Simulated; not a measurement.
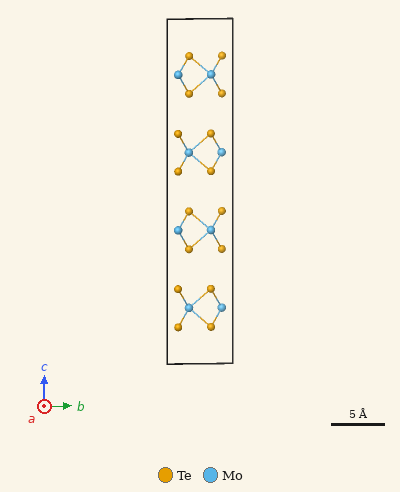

**Figure 1.** The input geometry (ball-and-stick view of the 1 × 2 repeat of the cell, with the vacuum cut short, along the a axis). An atom can appear more than once, as a periodic image. Near neighbours in the periodic cell (some may lie outside the picture): Te has 3 Mo at 2.69 to 2.78 Å; Mo has 6 Te at 2.69 to 2.78 Å.

# Single-point calculation, with input and output: MoTe$_{2}$

MoTe$_{2}$ (P1, 12 atoms in the cell), computed with DFT r2SCAN, scalar-relativistic, plane waves, PAW, no spin polarisation.

The structure derives from a Materials Project entry. It belongs to a series of runs on one base structure; here: cell sheared at random, sigma 0.01, atoms nudged by 0.01 A.

Input file
```yaml
crystal:
  lattice:
    - [3.5069145014, -0.0212843718, 0.0130883483]
    - [-1.7718900573, 3.1291132803, 0.0120033496]
    - [0.143429762, 0.2346981893, 39.2514307368]
  atoms:
    - { symbol: Te, position: [0.3346786014, 0.6642660741, 0.8599019872] }
    - { symbol: Te, position: [0.3310136967, 0.6676104371, 0.2364063184] }
    - { symbol: Te, position: [0.6675044186, 0.3367868332, 0.6713424087] }
    - { symbol: Te, position: [0.6684953792, 0.3359852873, 0.0483248632] }
    - { symbol: Te, position: [0.6648732048, 0.3308732896, 0.7637217911] }
    - { symbol: Te, position: [0.6635090768, 0.3319572715, 0.1397714924] }
    - { symbol: Te, position: [0.3296228542, 0.6654853496, 0.9518532436] }
    - { symbol: Te, position: [0.3344538126, 0.6713909445, 0.3279559014] }
    - { symbol: Mo, position: [0.331956869, 0.664246967, 0.7179095199] }
    - { symbol: Mo, position: [0.3341355026, 0.6601777711, 0.094118833] }
    - { symbol: Mo, position: [0.6699955332, 0.334199995, 0.9059747675] }
    - { symbol: Mo, position: [0.6697610509, 0.3370197801, 0.2827188735] }
basis:
  ecutwfc: 500
kpoints:
  mp_grid: { grid: [12, 12, 1] }
hamiltonian:
  xc: r2scan
scf:
  occupations: { method: gaussian, width: 0.05 }
output:
  forces: true
  stress: true
  eigenvalues: true
```

Machine: 2 threads of AMD EPYC (Zen 5), 32 GiB of memory available, shared host.

Command:
```bash
dft run input.yaml --threads 2 --pin off --max-ram 5120MiB --backend cpu --events-out ev --progress --plain --runs-dir out
```

The program's output
```
Engine: dft, x86_64-unknown-linux-gnu
Pseudopotentials: kind: paw
Pseudopotential: Te, paw, valence charge 16, recommended cutoff 500 eV (meta_gga), Te.paw
Pseudopotential: Mo, paw, valence charge 14, recommended cutoff 500 eV (meta_gga), Mo.paw
Functional definition: r2SCAN
  parameter k0 = 0.174
  parameter k1 = 0.065
  parameter a1 = 4.9479
  exchange = r2scan_x(k0 = k0, k1 = k1, a1 = a1)
  correlation = r2scan_c
Crystal: 12 atoms, lattice volume = 429.225 Å³
Basis set: ecut = 500 eV, 10967 PW (Γ), exchange–correlation on 108×108×1152 points (64 copies of the dense FFT grid, shifted against one another)
Bands: 111, of which v1, the nominal top of the filled ones, is band 92 counted from 1 (91 counted from 0)
Symmetry: 1 space group operations
Space group: P1 (ITA 1), of the structure as read, at distance tolerance 7.5e-5 Å
k-points: 74 of 144 (time reversal used)
Non-local potential: Te, projectors of the file, l = 0: 2, l = 1: 2, l = 2: 2, l = 3: 2
Non-local potential: Mo, projectors of the file, l = 0: 3, l = 1: 2, l = 2: 2, l = 3: 1
PAW form: soft (Blöchl's): semilocal exchange-correlation on the pseudo side does not see the compensation charge
PAW frozen core: Te, regenerated for the run's functional (the file was generated under x = pbe(κ = 0.804, μ = 0.2195149727645171), c = pbe(β = 0.06672455060314922))
PAW frozen core: Mo, regenerated for the run's functional (the file was generated under x = pbe(κ = 0.804, μ = 0.2195149727645171), c = pbe(β = 0.06672455060314922))
PAW one-centre angular grid: Te, 590 points (default); XC on 160 Gauss nodes
PAW one-centre angular grid: Mo, 590 points (default); XC on 160 Gauss nodes
Initial density: superposition of atomic densities (neutral atoms: chi_scale 0, normalization atom), corrected by the library's trained network
Initial wavefunctions: pseudopotential atomic-orbital guess
Functional: x = r2scan, c = r2scan; τ floored in thin density (d = 2e-4 eV/Å³)
SCF iter   1: F=—  HF=-75832.342284 eV  |F-HF|=—  |Δ(HF+E_count)|=         —  Δρ=6.83e-3  dr2=4.04e-1  dr2_τ=7.75e-2  ethr=1.77e-3  ⟨swp⟩=7.8  Hψ=32308  notcnv=0  defer=72
preconditioner: auto → Resta (q_TF=auto, 2.369 Å⁻¹)  ε∞=5.1  [insulator: Δε(μ)=1.006 eV  Ē_g=7.543 eV  σ=0.050 eV  W_gap=1.00  n_scr=118 (ndim 8)  ℏωp=15.2 eV  f_vac=0.275  D(μ)=0.00/eV (n_scr^D=0)  ε∞_Penn≈5.1  vacuum switching on, ρ_ref=4.1e-3 e/Å³]
SCF iter   2: F=—  HF=-75832.452914 eV  |F-HF|=—  |Δ(HF+E_count)|=   1.11e-1  Δρ=4.24e-3  dr2=1.40e-1  dr2_τ=2.46e-2  ethr=2.20e-4  ⟨swp⟩=2.9  Hψ=12966  notcnv=0  defer=896
SCF iter   3: F=—  HF=-75832.446909 eV  |F-HF|=—  |Δ(HF+E_count)|=   6.00e-3  Δρ=2.35e-3  dr2=9.59e-3  dr2_τ=7.11e-4  ethr=7.62e-5  ⟨swp⟩=2.1  Hψ=9699  notcnv=0  defer=527
automatic band count: iteration 3 solves 106 bands in place of 111: the levels show a gap, and the empty bands left out lie too high to hold charge; the band table lists the bands solved (type scf.n_extra_bands for more)
SCF iter   4: F=—  HF=-75832.459383 eV  |F-HF|=—  |Δ(HF+E_count)|=   1.25e-2  Δρ=6.60e-4  dr2=7.73e-3  dr2_τ=2.72e-4  ethr=5.21e-6  ⟨swp⟩=3.0  Hψ=12195  notcnv=0  defer=525
SCF iter   5: F=—  HF=-75832.459005 eV  |F-HF|=—  |Δ(HF+E_count)|=   3.78e-4  Δρ=2.03e-4  dr2=3.11e-4  dr2_τ=1.19e-5  ethr=4.20e-6  ⟨swp⟩=2.0  Hψ=9093  notcnv=0  defer=525
SCF iter   6: F=—  HF=-75832.459047 eV  |F-HF|=—  |Δ(HF+E_count)|=   4.21e-5  Δρ=6.36e-5  dr2=3.12e-5  dr2_τ=2.31e-6  ethr=1.69e-7  ⟨swp⟩=2.1  Hψ=10751  notcnv=0  defer=525
SCF iter   7: F=—  HF=-75832.459315 eV  |F-HF|=—  |Δ(HF+E_count)|=   2.68e-4  Δρ=3.97e-5  dr2=1.77e-5  dr2_τ=1.35e-6  ethr=1.69e-8  ⟨swp⟩=2.0  Hψ=10539  notcnv=0  defer=525
SCF iter   8: F=—  HF=-75832.459316 eV  |F-HF|=—  |Δ(HF+E_count)|=   1.10e-6  Δρ=1.22e-5  dr2=8.93e-7  dr2_τ=6.60e-8  ethr=9.61e-9  ⟨swp⟩=2.0  Hψ=9286  notcnv=0  defer=525
SCF iter   9: F=—  HF=-75832.459317 eV  |F-HF|=—  |Δ(HF+E_count)|=   1.02e-6  Δρ=5.49e-6  dr2=4.03e-7  dr2_τ=1.21e-8  ethr=4.85e-10  ⟨swp⟩=3.0  Hψ=10534  notcnv=0  defer=525
SCF iter  10: F=-75832.459317 eV  HF=-75832.459317 eV  |F-HF|=3.00e-8  |Δ(HF+E_count)|=   1.70e-7  Δρ=2.20e-6  dr2=5.65e-8  dr2_τ=1.18e-9  ethr=5.43e-11  ⟨swp⟩=10.2  Hψ=33785  notcnv=0
SCF 1 converged in 10 iterations: F = -75832.459317 eV  dr2 = 5.65e-8
  greatest PAW one-centre occupation: 0.997 electrons in one spin orbital (limit 2), on the Te atom at site 7 (counted from 0), in its partial waves of l = 2
```

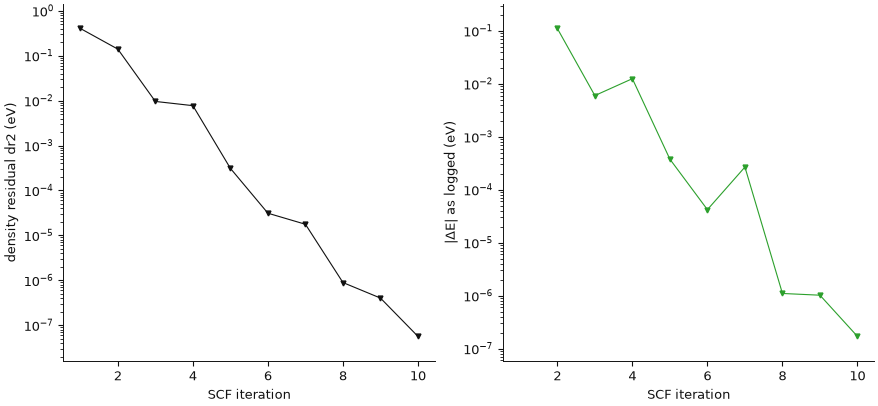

**Figure 2.** Convergence of the self-consistent field: density residual dr2 and size of the energy change against the SCF iteration. The residual falls at every step.

```
SCF converged after 10 iterations
Free energy (F): -75832.459317 eV
Harris-Foulkes:  -75832.459317 eV  (|F-HF|=3.00e-8)
Internal energy: -75832.459317 eV  (E = F + TS)
E sigma→0 (E₀):  -75832.459317 eV
Fermi energy:    7.593774 eV
--- Per-component energies (eV) ---
  E_band       = -3392.165927
  E_kinetic    = 3206.936109
  E_local      = -138869.115695  (includes V_loc(G=0)·N_el)
  E_nonlocal   = -1907.397212
  E_hartree    = 69844.108744
  E_xc         = -1635.285091
  E_vxc        = -1917.534972  (∫ρ·V_xc dr)
  E_paw        = -50364.624092  (= ΣΔE_a)
  E_vpaw       = -3715.488774  (= ΣTr[D̂ρ^β])
  E_aug_tail   = -0.000302  (compensation charges beyond the density's cutoff)
  E_vtau       = 122.287459  (kinetic-family band-sum trace: ∫τ·v_τ [+ j·A + Jᵃ·Aᵃ] dr)
  E_ewald      = 43891.524194
  E_core_change = 1.394029  (= ΣΔE_core)
  E_smearing   = -0.000000  (= −TS)
  E_closure    = -0.000000  (closes the sum)
  Σ components = -75832.459317   (vs F -75832.459317, Δ=0.00e0)
--- Forces (eV/Å), atoms counted from 1 ---
  atom   1  Te     0.14301978     0.26831108     0.17340502
  atom   2  Te     0.22604256     0.24970658     0.23508271
  atom   3  Te     0.06436593    -0.05582090     0.44557472
  atom   4  Te     0.13749062    -0.14731089     0.04626627
  atom   5  Te    -0.11991141    -0.21635963    -0.09892246
  atom   6  Te     0.03428081    -0.32622329     0.03636006
  atom   7  Te     0.09918552    -0.00504630    -0.12121258
  atom   8  Te     0.02108792    -0.07418350     0.15729753
  atom   9  Mo     0.05887039     0.27625082    -0.34893808
  atom  10  Mo    -0.17511845     0.47201624    -0.07964965
  atom  11  Mo    -0.24037533    -0.26079675    -0.05143883
  atom  12  Mo    -0.24893414    -0.18054405    -0.39385836
  max |Σ_I F_I| component: 3.36e-5 eV/Å
--- Stress (GPa, compression-positive) ---
        1.233769       0.451664      -0.383988
        0.451664      -0.974040      -0.676818
       -0.383988      -0.676818      -0.630512
  P = ⅓ Tr σ = -0.1236 GPa (-1.236 kbar)
--- Band table (eV; the first three rows and the last of 74) ---
  k-point 0: bands = ["-55.6717", "-55.6643", "-55.6606", "-55.6405", "-30.4428", "-30.4404", "-30.4329", "-30.4309", "-30.4302", "-30.4281", "-30.4256", "-30.4216", "-30.4172", "-30.4165", "-30.4145", "-30.4141", "-30.4127", "-30.4107", "-30.3952", "-30.3919", "-30.3707", "-30.3625", "-30.3598", "-30.3591", "-30.3551", "-30.3544", "-30.3520", "-30.3507", "-30.3461", "-30.3453", "-30.3442", "-30.3405", "-30.3400", "-30.3384", "-30.3378", "-30.3288", "-30.3272", "-30.3270", "-30.3199", "-30.3178", "-30.3172", "-30.3167", "-30.3153", "-30.2895", "-29.0778", "-29.0735", "-29.0682", "-29.0489", "-28.9632", "-28.9613", "-28.9547", "-28.9369", "-28.9259", "-28.9249", "-28.9179", "-28.9001", "-6.1865", "-6.1334", "-6.0863", "-6.0479", "-5.2007", "-5.1286", "-5.0473", "-4.9921", "1.4481", "1.6475", "1.9061", "2.1283", "4.4722", "4.8663", "5.0488", "5.0837", "5.1012", "5.1334", "5.3291", "5.3481", "5.3777", "5.3911", "5.4200", "5.8808", "5.9402", "5.9949", "6.0168", "6.0325", "6.0656", "6.0770", "6.0878", "6.0947", "6.3529", "6.6803", "6.8738", "6.9737", "9.9263", "9.9511", "9.9895", "10.0004", "10.2976", "10.3087", "10.3274", "10.3438", "10.3444", "10.3796", "10.3872", "10.4188", "10.5166", "10.5612"]
  k-point 1: bands = ["-55.6712", "-55.6637", "-55.6600", "-55.6400", "-30.4417", "-30.4390", "-30.4320", "-30.4299", "-30.4288", "-30.4271", "-30.4267", "-30.4204", "-30.4177", "-30.4164", "-30.4158", "-30.4127", "-30.4115", "-30.4095", "-30.3963", "-30.3907", "-30.3713", "-30.3628", "-30.3604", "-30.3597", "-30.3552", "-30.3549", "-30.3528", "-30.3523", "-30.3466", "-30.3456", "-30.3448", "-30.3423", "-30.3418", "-30.3391", "-30.3372", "-30.3282", "-30.3266", "-30.3262", "-30.3207", "-30.3191", "-30.3164", "-30.3160", "-30.3147", "-30.2888", "-29.0726", "-29.0682", "-29.0629", "-29.0435", "-28.9718", "-28.9700", "-28.9635", "-28.9458", "-28.9276", "-28.9267", "-28.9196", "-28.9018", "-6.0909", "-6.0380", "-5.9911", "-5.9528", "-5.1333", "-5.0623", "-4.9827", "-4.9287", "1.5521", "1.7500", "2.0071", "2.2289", "4.3864", "4.7293", "4.8487", "4.8934", "4.9085", "4.9332", "5.1611", "5.4009", "5.4239", "5.4400", "5.4507", "5.4755", "5.8545", "5.9392", "5.9489", "5.9640", "6.0074", "6.0269", "6.0830", "6.2686", "6.3934", "6.7202", "6.8459", "6.9077", "9.6301", "9.6519", "9.6777", "9.6894", "9.8383", "9.8730", "9.8972", "9.9151", "10.2779", "10.3050", "10.3335", "10.3605", "10.4191", "10.4483"]
  k-point 2: bands = ["-55.6697", "-55.6622", "-55.6585", "-55.6385", "-30.4386", "-30.4353", "-30.4316", "-30.4298", "-30.4272", "-30.4250", "-30.4229", "-30.4212", "-30.4200", "-30.4170", "-30.4148", "-30.4090", "-30.4081", "-30.4061", "-30.3993", "-30.3873", "-30.3729", "-30.3638", "-30.3620", "-30.3612", "-30.3582", "-30.3563", "-30.3555", "-30.3531", "-30.3488", "-30.3481", "-30.3480", "-30.3450", "-30.3437", "-30.3410", "-30.3357", "-30.3267", "-30.3251", "-30.3246", "-30.3242", "-30.3203", "-30.3144", "-30.3140", "-30.3131", "-30.2869", "-29.0587", "-29.0537", "-29.0486", "-29.0289", "-28.9956", "-28.9943", "-28.9876", "-28.9702", "-28.9319", "-28.9309", "-28.9239", "-28.9060", "-5.8133", "-5.7609", "-5.7148", "-5.6774", "-4.9380", "-4.8705", "-4.7958", "-4.7458", "1.8426", "2.0343", "2.2843", "2.5026", "4.1325", "4.2776", "4.3109", "4.3415", "4.3711", "4.4453", "4.6653", "4.8074", "5.5666", "5.6189", "5.6204", "5.6297", "5.6444", "5.6790", "5.6802", "5.7307", "5.8235", "5.9009", "6.0384", "6.2496", "6.3529", "6.5756", "6.6328", "6.6506", "8.9605", "9.0072", "9.0871", "9.1708", "9.2643", "9.3280", "9.3748", "9.4274", "9.8108", "9.8532", "9.9095", "9.9514", "10.5159", "10.5708"]
  k-point 73: bands = ["-55.6626", "-55.6550", "-55.6514", "-55.6313", "-30.4572", "-30.4456", "-30.4444", "-30.4295", "-30.4235", "-30.4173", "-30.4151", "-30.4126", "-30.4077", "-30.4065", "-30.4026", "-30.3948", "-30.3936", "-30.3928", "-30.3914", "-30.3809", "-30.3761", "-30.3731", "-30.3707", "-30.3705", "-30.3690", "-30.3668", "-30.3648", "-30.3593", "-30.3586", "-30.3562", "-30.3529", "-30.3474", "-30.3439", "-30.3430", "-30.3362", "-30.3313", "-30.3218", "-30.3217", "-30.3203", "-30.3147", "-30.3070", "-30.3054", "-30.3048", "-30.2789", "-29.0871", "-29.0829", "-29.0751", "-29.0588", "-28.9976", "-28.9876", "-28.9873", "-28.9707", "-28.9690", "-28.9664", "-28.9629", "-28.9451", "-4.0808", "-4.0523", "-4.0340", "-4.0099", "-3.7616", "-3.7228", "-3.6933", "-3.6865", "1.2903", "1.3488", "1.3978", "1.4263", "2.2180", "2.2390", "2.2669", "2.2834", "3.3224", "3.4451", "3.5731", "3.6667", "4.4996", "4.5170", "4.5368", "4.5668", "5.1882", "5.2005", "5.2508", "5.2894", "6.1749", "6.2185", "6.2244", "6.2544", "6.4990", "6.5439", "6.5814", "6.6121", "8.4260", "8.4559", "8.4682", "8.4737", "8.7860", "8.8466", "8.9159", "8.9564", "10.1164", "10.2975", "10.5483", "10.6665", "10.7597", "10.8000"]
```

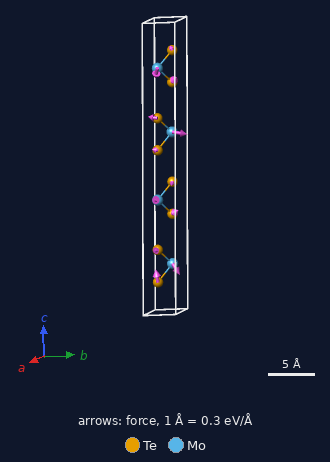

**Figure 3.** Forces on the atoms as pink arrows (ball-and-stick view of the cell of the calculation, with the vacuum cut short, seen slightly off an axis). The largest act on Mo10 (0.51 eV/Å); Mo12 (0.50 eV/Å); Te3 (0.45 eV/Å); Mo9 (0.45 eV/Å), among others. Atoms are counted from 1 in the order of the input and aren't labelled in the picture. The geometry is not a stationary point of this energy.

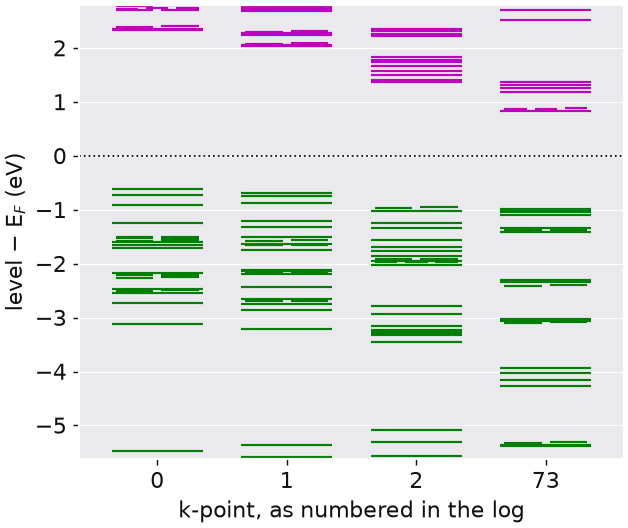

**Figure 4.** Kohn–Sham levels near the Fermi level (dotted) at the few k-points that the log prints; levels within 0.02 eV of each other stand side by side. Among these points the highest filled and lowest empty levels are 1.45 eV apart; the gap on the full mesh, 1.08 eV, has an edge at a point that isn't printed.

Results in brief

```csv
quantity,value
outcome,converged
space group (tolerance 0.01 Å),P1 (1)
electrons treated,184
free energy,−75832.4593 eV
Fermi energy,7.594 eV
gap on the k-point mesh,1.08 eV
pressure,−0.12 GPa
largest force (length of the vector),0.510 eV/Å
wall time,1.8 min (CPU time 3.5 min)
peak memory,3.5 GiB
```
